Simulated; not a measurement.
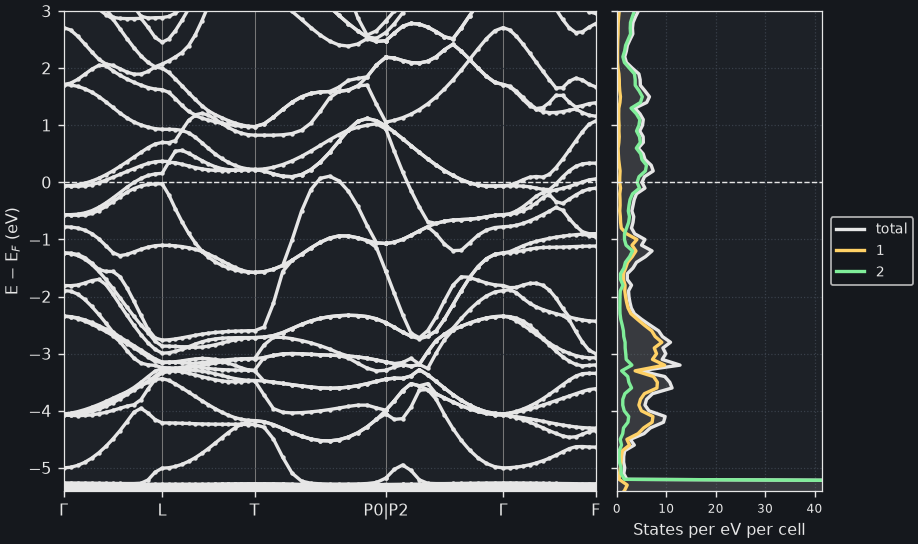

Band structure and density of states. Energies are counted from the Fermi level. The partial curves are projected on Löwdin-orthogonalised atomic shells.

Structure: Lu3Pt2, space group R-3m, 5 atoms in the cell.

Computed with an electronic-structure code: DFT PBE, scalar-relativistic, plane waves, PAW, no spin polarisation, 12×12×12 k mesh, Gaussian smearing of 0.1 eV.

Assign each number in the legend. The candidates: Lu, Pt.

1 is Pt; 2 is Lu.

Does this material conduct, going by its bands?

A metal: bands cross the Fermi level along this path.

The structure is an invented one, so it need not be a known or stable phase. Spin-orbit coupling is left out, which matters for Pt and Lu.

Time and hardware: the PBE single point behind this (5 atoms in its input) needed 3 min of wall time on one thread of Intel Xeon 6975P-C (Granite Rapids), with a peak memory of 2 GiB. The host was shared, and the program was a development build.
